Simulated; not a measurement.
# Bilayer H-MoS2 in a field along the normal: induced dipole (PBEsol)

A gate puts a field across bilayer H-MoS2. How large is the induced dipole, and what happens to the gap?

All values are computed: unnamed code, PBEsol, plane waves, no spin–orbit coupling; sawtooth field with a dipole correction, atoms held at their zero-field places, cell area 8.7 Å². The field is the one in the vacuum. Energy changes count from the zero-field run.

| field (V/Å) | dipole (e·Å) | energy change (meV) | gap on the path (eV) |
| --- | --- | --- | --- |
| 0.05 | 0.025 | -0.6 | 0.87 |
| 0.1 | 0.049 | -2.5 | 0.85 |
| 0.2 | 0.098 | -9.8 | 0.82 |
| 0.3 | ? | ? | ? |
| 0.4 | 0.196 | -39.2 | 0.73 |

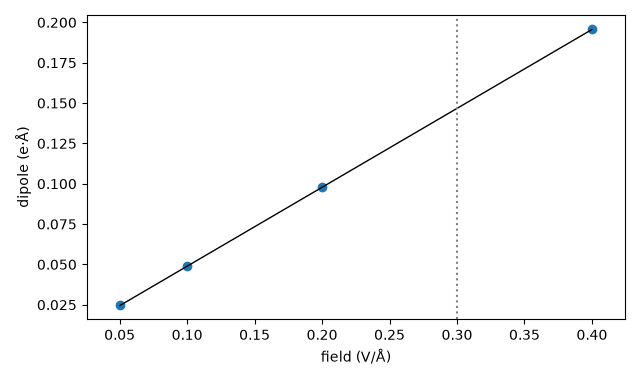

The shown rows (points), the fit (line) and the place of the withheld row (dotted).

**Fit.** A least-squares line through the shown values, as rounded, is dipole = 0.000 + 0.489 × field (V/Å); it misses them by 0.001 e·Å at most. The fit misses the rows by 0.000 e·Å on average, and their plain mean by 0.055 e·Å, so the fit does better. The slope is the electronic polarisability of the cell, α = 0.489 e·Å²/V. It also sets the energy, −αF²/2 for a sheet without a dipole of its own: -39.1 meV at 0.4 V/Å. From the weakest to the strongest field the gap on the path changes by -0.14 eV, since the field shifts the levels of one sheet against the other.

**The withheld row.** The prediction is 0.000 + 0.489 × (0.3) = 0.147 e·Å. The run gave dipole 0.147 e·Å, energy change -22.1 meV, gap on the path 0.78 eV. The miss in dipole is +0.000 e·Å, within the scatter of the fitted rows. The mean of the shown rows would have missed by +0.055 e·Å.

Ions don't move, so the lattice part of the screening is missing; semilocal functionals overestimate polarisabilities somewhat.

Measured cost of this study's runs, whether or not they are used above (MoS2, 6 atoms, k-mesh 12×12×1, cutoff 420 eV), all on 4 threads of Intel Xeon at 2.50GHz (Skylake/Cascade Lake), shared host:

| run | level | runs | wall time |
| --- | --- | --- | --- |
| relaxation of atoms | PBEsol+D3(BJ) | 1 | 22 s |
| SCF, states at listed k-points and DOS | PBEsol | 1 | 19 s |
| SCF and bands | PBEsol | 5 | 28 to 30 s each |
